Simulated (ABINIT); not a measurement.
Run report: Ti, elastic calculation (part 1 of 2)

System: Ti (Im-3m, 1 atom in the cell).
Method: Kohn-Sham DFT of a periodic cell, PBEsol, PseudoDojo NC SR PBEsol v0.4.1 standard, no spin polarisation (ABINIT 10.8.3).

The structure derives from an entry of the Crystallography Open Database.

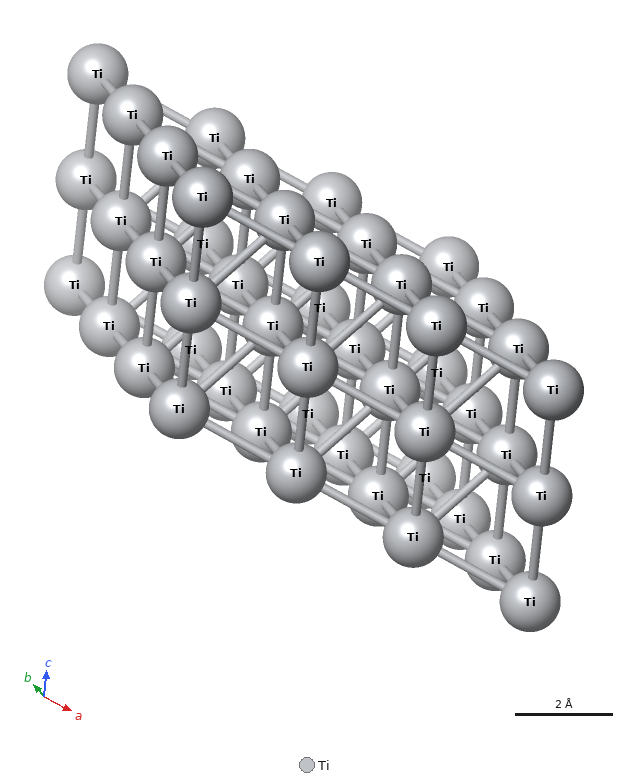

Figure 1. The structure (ball-and-stick view of the cell of the calculation, repeated 3 × 3 × 2, seen slightly off an axis). An atom can appear more than once, as a periodic image.

### Input file
```
# Datasets
ndtset 2

# Pseudopotentials
pp_dirpath "./"
pseudos "Ti.upf"

# Structure
acell 3*1.0 Angstrom
rprim
    -1.6055636900     1.6055636900     1.6055636900
     1.6055636900    -1.6055636900     1.6055636900
     1.6055636900     1.6055636900    -1.6055636900
ntypat 1
znucl 22
natom 1
typat 1
chkprim 0
chksymtnons 0
tolsym 1.0e-6
xred
            0.0            0.0            0.0

# Plane-wave basis
ecut 42.0
ecutsm 0.5

# k points
ngkpt 16 16 16
nshiftk 1
shiftk 0.0 0.0 0.0

# Exchange and correlation
ixc -116133

# Bands and occupations
nband 14
occopt 6
tsmear 0.2 eV

# SCF cycle
nstep 80

# Output
prteig 0
prtebands 0
prtwf 0
prtden 0
prtpot 0

# Dataset 1: ground state
kptopt1 1
tolvrs1 1.0e-15
prtwf1 1
tolwfr1 1.0e-14
nbdbuf1 4
nline1 6

# Dataset 2: response at q = 0 to atomic displacements, strain
rfphon2 1
rfstrs2 3
rfatpol2 1 1
rfdir2 1 1 1
getwfk2 1
kptopt2 2
nqpt2 1
qpt2 0.0 0.0 0.0
tolvrs2 1.0e-10
```

### File mrgddb.in
```
merged_DDB
Ti
2
runo_DS1_DDB
runo_DS2_DDB
```

### File anaddb.abi
```
ddb_filepath "merged_DDB"
output_file "anaddb.abo"
outdata_prefix "ana"
asr 2
chneut 0
dipdip 0
dieflag 0
enunit 0
elaflag 5
instrflag 1
eivec 1
nph1l 1
qph1l 0.0 0.0 0.0 1.0
```

Hardware: 4 threads of Intel Xeon (Granite Rapids), 32 GiB of memory available, shared host.

Launched with:
```bash
mpirun --bind-to none -np 4 abinit run.abi > log 2>&1
mrgddb < mrgddb.in > mrgddb.log 2>&1
anaddb anaddb.abi > anaddb.log 2>&1
```

### Output
```
.Version 10.8.3 of ABINIT
 DATASET    1 : space group Im -3 m (#229); Bravais cI (body-center cubic)
================================================================================
 Values of the parameters that define the memory need for DATASET  1.
     intxc =       0    ionmov =       0      iscf =       7    lmnmax =       6
     lnmax =       6     mgfft =      32  mpssoang =       3    mqgrid =    3001
     natom =       1  nloc_mem =       1    nspden =       1   nspinor =       1
    nsppol =       1      nsym =      48    n1xccc =    2501    ntypat =       1
    occopt =       6   xclevel =       2
       mpw =        1475          nfft =       32768          nkpt =         145
================================================================================
================================================================================

 DATASET    2 : space group Im -3 m (#229); Bravais cI (body-center cubic)
================================================================================
 Values of the parameters that define the memory need for DATASET  2 (RF).
     intxc =       0      iscf =       7    lmnmax =       6     lnmax =       6
     mgfft =      32  mpssoang =       3    mqgrid =    3001     natom =       1
  nloc_mem =       1    nspden =       1   nspinor =       1    nsppol =       1
      nsym =      48    n1xccc =    2501    ntypat =       1    occopt =       6
   xclevel =       2
      nfft =       32768          nkpt =        2052
================================================================================
================================================================================

--------------------------------------------------------------------------------
------------- Echo of variables that govern the present computation ------------
--------------------------------------------------------------------------------
 -outvars: echo values of preprocessed input variables --------
            acell      1.8897261259E+00  1.8897261259E+00  1.8897261259E+00 Bohr
              amu      4.78800000E+01
          chkprim           0
      chksymtnons           0
             ecut      4.20000000E+01 Hartree
           ecutsm      5.00000000E-01 Hartree
           getwfk1          0
           getwfk2          1
                       outvar_i_n : Printing only first  50 k-points.
              ixc     -116133
           jdtset        1    2
                       outvar_i_n : Printing only first  50 k-points.
           kptopt1          1
           kptopt2          2
         kptrlatt       16    0    0      0   16    0      0    0   16
          kptrlen      8.40827709E+01
            natom           1
            nband1         14
            nband2         14
           nbdbuf1          4
           nbdbuf2          2
           ndtset           2
            ngfft          32      32      32
             nkpt1        145
             nkpt2       2052
            nline1          6
            nline2          4
             nqpt1          0
             nqpt2          1
            nstep          80
             nsym          48
           ntypat           1
                       prtocc : prtvol=0, do not print more k-points.
                       prtocc : prtvol=0, do not print more k-points.
           occopt           6
        optdriver1          0
        optdriver2          1
           prtden           0
        prtebands           0
           prteig           0
            prtwf1          1
            prtwf2          0
           rfphon1          0
           rfphon2          1
           rfstrs1          0
           rfstrs2          3
            rprim     -1.6055636900E+00  1.6055636900E+00  1.6055636900E+00
                       1.6055636900E+00 -1.6055636900E+00  1.6055636900E+00
                       1.6055636900E+00  1.6055636900E+00 -1.6055636900E+00
          spgroup         229
           tolsym      1.00000000E-06
           tolvrs1     1.00000000E-15
           tolvrs2     1.00000000E-10
           tolwfr1     1.00000000E-14
           tolwfr2     0.00000000E+00
           tsmear      7.34986444E-03 Hartree
            typat      1
                       outvars : Printing only first  50 k-points.
            znucl       22.00000

================================================================================

 chkinp: Checking input parameters for consistency, jdtset=   1.

 chkinp: Checking input parameters for consistency, jdtset=   2.

================================================================================
== DATASET  1 ==================================================================

--- !DatasetInfo
iteration_state: {dtset: 1, }
dimensions: {natom: 1, nkpt: 145, mband: 14, nsppol: 1, nspinor: 1, nspden: 1, mpw: 1475, }
cutoff_energies: {ecut:  42.0, pawecutdg:  -1.0, }
electrons: {nelect:   1.20000000E+01, charge:   0.00000000E+00, occopt:   6.00000000E+00, tsmear:   7.34986444E-03, }
meta: {optdriver: 0, ionmov: 0, optcell: 0, iscf: 7, paral_kgb: 0, }
...

 Real(R)+Recip(G) space primitive vectors, cartesian coordinates (Bohr,Bohr^-1):
 R(1)= -3.0340757  3.0340757  3.0340757  G(1)=  0.0000000  0.1647948  0.1647948
 R(2)=  3.0340757 -3.0340757  3.0340757  G(2)=  0.1647948  0.0000000  0.1647948
 R(3)=  3.0340757  3.0340757 -3.0340757  G(3)=  0.1647948  0.1647948  0.0000000
 Unit cell volume ucvol=  1.1172213E+02 bohr^3
 Angles (23,13,12)=  1.09471221E+02  1.09471221E+02  1.09471221E+02 degrees

 getcut: wavevector=  0.0000  0.0000  0.0000  ngfft=  32  32  32
         ecut(hartree)=     42.000   => boxcut(ratio)=   2.08928

--- Pseudopotential description ------------------------------------------------
- pspini: atom type   1  psp file is ./Ti.upf
  22.00000  12.00000  180301                  znucl, zion, pspdat
12 -116133 2 -1 1586                          pspcod,pspxc,lmax,lloc,mmax
     nproj     2     2     2

   1.77230422E+02                                ecore*ucvol(ha*bohr**3)
--------------------------------------------------------------------------------

================================================================================

--- !BeginCycle
iteration_state: {dtset: 1, }
solver: {iscf: 7, nstep: 80, nline: 6, wfoptalg: 0, }
tolerances: {tolwfr: 1.00E-14, tolvrs: 1.00E-15, }
...

     iter   Etot(hartree)      deltaE(h)  residm     vres2
 ETOT  1  -59.268288394085    -5.927E+01 5.677E-02 4.455E+01
 ETOT  2  -59.288120638167    -1.983E-02 1.974E-05 3.616E+01
 ETOT  3  -59.296968643186    -8.848E-03 3.407E-04 1.252E-02
 ETOT  4  -59.296972141599    -3.498E-06 1.714E-07 2.308E-04
 ETOT  5  -59.296972199781    -5.818E-08 2.253E-09 6.395E-07
 ETOT  6  -59.296972199913    -1.316E-10 7.167E-12 1.369E-09
 ETOT  7  -59.296972199912     3.340E-13 9.995E-15 3.422E-11
 ETOT  8  -59.296972199913    -1.492E-13 9.991E-15 2.252E-12
 ETOT  9  -59.296972199915    -2.451E-12 9.993E-15 1.576E-13
 ETOT 10  -59.296972199912     2.800E-12 9.996E-15 5.138E-17

 At SCF step   10  max residual=  1.00E-14 < tolwfr=  1.00E-14 AND vres2   =  5.14E-17 < tolvrs=  1.00E-15 =>converged.

 Cartesian components of stress tensor (hartree/bohr^3)
  sigma(1 1)=  7.85875959E-06  sigma(3 2)=  0.00000000E+00
  sigma(2 2)=  7.85875959E-06  sigma(3 1)=  0.00000000E+00
  sigma(3 3)=  7.85875959E-06  sigma(2 1)=  0.00000000E+00

--- !ResultsGS
iteration_state: {dtset: 1, }
comment   : Summary of ground state results
lattice_vectors:
- [ -3.0340757,   3.0340757,   3.0340757, ]
- [  3.0340757,  -3.0340757,   3.0340757, ]
- [  3.0340757,   3.0340757,  -3.0340757, ]
lattice_lengths: [   5.25517,    5.25517,    5.25517, ]
lattice_angles: [109.471, 109.471, 109.471, ] # degrees, (23, 13, 12)
lattice_volume:   1.1172213E+02
convergence: {deltae:  2.800E-12, res2:  5.138E-17, residm:  9.996E-15, diffor: null, }
etotal    :  -5.92969722E+01
entropy   :   0.00000000E+00
fermie    :   3.74478874E-01
cartesian_stress_tensor: # hartree/bohr^3
- [  7.85875959E-06,   0.00000000E+00,   0.00000000E+00, ]
- [  0.00000000E+00,   7.85875959E-06,   0.00000000E+00, ]
- [  0.00000000E+00,   0.00000000E+00,   7.85875959E-06, ]
pressure_GPa:  -2.3121E-01
xred      :
- [  0.0000E+00,   0.0000E+00,   0.0000E+00, Ti]
cartesian_forces: # hartree/bohr
- [ -0.00000000E+00,  -0.00000000E+00,  -0.00000000E+00, ]
force_length_stats: {min:   0.00000000E+00, max:   0.00000000E+00, mean:   0.00000000E+00, }
...

 Integrated electronic density in atomic spheres:
 ------------------------------------------------
 Atom  Sphere_radius  Integrated_density
    1        2.00000          9.55517093
================================================================================

 ----iterations are completed or convergence reached----

 Mean square residual over all n,k,spin=   49.056E-16; max=  99.958E-16
 reduced coordinates (array xred) for    1 atoms
       0.000000000000      0.000000000000      0.000000000000
 rms dE/dt=  0.0000E+00; max dE/dt=  0.0000E+00; dE/dt below (all hartree)
    1       0.000000000000      0.000000000000      0.000000000000

 cartesian coordinates (angstrom) at end:
    1      0.00000000000000     0.00000000000000     0.00000000000000

 cartesian forces (hartree/bohr) at end:
    1     -0.00000000000000    -0.00000000000000    -0.00000000000000
 frms,max,avg= 0.0000000E+00 0.0000000E+00   0.000E+00  0.000E+00  0.000E+00 h/b

 cartesian forces (eV/Angstrom) at end:
    1     -0.00000000000000    -0.00000000000000    -0.00000000000000
 frms,max,avg= 0.0000000E+00 0.0000000E+00   0.000E+00  0.000E+00  0.000E+00 e/A
 length scales=  1.889726125908  1.889726125908  1.889726125908 bohr
              =  1.000000000000  1.000000000000  1.000000000000 angstroms
 Fermi (or HOMO) energy (hartree) =   0.37448   Average Vxc (hartree)=  -0.43968
 Eigenvalues (hartree) for nkpt= 145  k points:
 kpt#   1, nband= 14, wtk=  0.00024, kpt=  0.0000  0.0000  0.0000 (reduced coord)
  -1.68981   -0.80448   -0.80448   -0.80448    0.15282    0.41248    0.41248    0.41248
   0.48187    0.48187    1.02892    1.02892    1.02892    1.25834
      occupation numbers for kpt#   1
   2.00000    2.00000    2.00000    2.00000    2.00000   -0.00000   -0.00000   -0.00000
   0.00000    0.00000    0.00000    0.00000    0.00000    0.00000
 prteigrs : prtvol=0 or 1, do not print more k-points.

--- !EnergyTerms
iteration_state     : {dtset: 1, }
comment             : Components of total free energy in Hartree
kinetic             :  2.35469115108595E+01
hartree             :  1.17716186334727E+01
xc                  : -8.65656884242510E+00
Ewald energy        : -4.31803353698484E+01
psp_core            :  1.58635018650733E+00
local_psp           : -4.48007950532300E+01
non_local_psp       :  4.35749887160220E-01
internal            : -5.92970690475038E+01
'-kT*entropy'       :  9.68475916008398E-05
total_energy        : -5.92969721999122E+01
total_energy_eV     : -1.61355281374901E+03
band_energy         : -6.98579988713003E+00
...

 Cartesian components of stress tensor (hartree/bohr^3)
  sigma(1 1)=  7.85875959E-06  sigma(3 2)=  0.00000000E+00
  sigma(2 2)=  7.85875959E-06  sigma(3 1)=  0.00000000E+00
  sigma(3 3)=  7.85875959E-06  sigma(2 1)=  0.00000000E+00

-Cartesian components of stress tensor (GPa)         [Pressure= -2.3121E-01 GPa]
- sigma(1 1)=  2.31212690E-01  sigma(3 2)=  0.00000000E+00
- sigma(2 2)=  2.31212690E-01  sigma(3 1)=  0.00000000E+00
- sigma(3 3)=  2.31212690E-01  sigma(2 1)=  0.00000000E+00

================================================================================
== DATASET  2 ==================================================================

--- !DatasetInfo
iteration_state: {dtset: 2, }
dimensions: {natom: 1, nkpt: 2052, mband: 14, nsppol: 1, nspinor: 1, nspden: 1, mpw: 1481, }
cutoff_energies: {ecut:  42.0, pawecutdg:  -1.0, }
electrons: {nelect:   1.20000000E+01, charge:   0.00000000E+00, occopt:   6.00000000E+00, tsmear:   7.34986444E-03, }
meta: {optdriver: 1, rfphon: 1, rfstrs: 3, }
...

 mkfilename : getwfk/=0, take file _WFK from output of DATASET   1.

 Real(R)+Recip(G) space primitive vectors, cartesian coordinates (Bohr,Bohr^-1):
 R(1)= -3.0340757  3.0340757  3.0340757  G(1)=  0.0000000  0.1647948  0.1647948
 R(2)=  3.0340757 -3.0340757  3.0340757  G(2)=  0.1647948  0.0000000  0.1647948
 R(3)=  3.0340757  3.0340757 -3.0340757  G(3)=  0.1647948  0.1647948  0.0000000
 Unit cell volume ucvol=  1.1172213E+02 bohr^3
 Angles (23,13,12)=  1.09471221E+02  1.09471221E+02  1.09471221E+02 degrees
 setup1 : take into account q-point for computing boxcut.

 getcut: wavevector=  0.0000  0.0000  0.0000  ngfft=  32  32  32
         ecut(hartree)=     42.000   => boxcut(ratio)=   2.08928
```
